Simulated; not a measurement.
# Pb: Eliashberg function

Lead (Pb, space group Fm3̄m, No. 225), with a = 5.031 Å. Computed with PBE: phonons by linear response on 4 × 4 × 4 wavevectors and couplings interpolated to a 20 × 20 × 20 mesh, at the computed lattice constants.

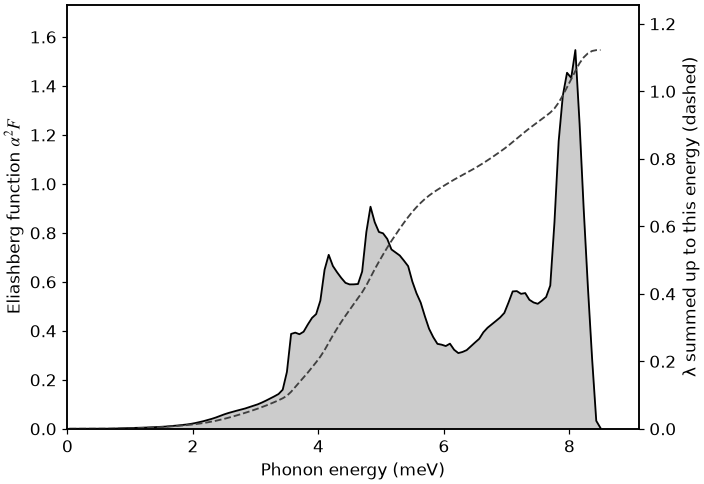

α²F counts the phonons at each energy, weighted by how strongly they scatter electrons at the Fermi level; λ is twice the integral of α²F(ω)/ω. The dashed line ends at λ = 1.12. Phonons under 5.2 meV supply half of it. The logarithmic mean of the phonon energies, weighted by the coupling, is 5.2 meV. With μ* = 0.1 for the Coulomb repulsion the Allen–Dynes formula turns these numbers into a superconducting transition near 5.3 K, an estimate that depends strongly on λ and μ*. The measured transition lies at 7.2 K. The density of states at the Fermi level is 0.26 per eV, spin and cell. Halving the mesh of the coupling within this run changes λ by 4 %, so it is settled no better than that.

Spin–orbit coupling is left out; with Pb in the crystal it can change these values noticeably.

Run time: 3.7 min on 4 threads of Arm Neoverse V1, shared host (DFPT phonons and electron-phonon coupling, PBE, Pb, 1 atom, k-mesh 12×12×12, cutoff 420 eV, q-mesh 4×4×4, dense mesh 20×20×20).
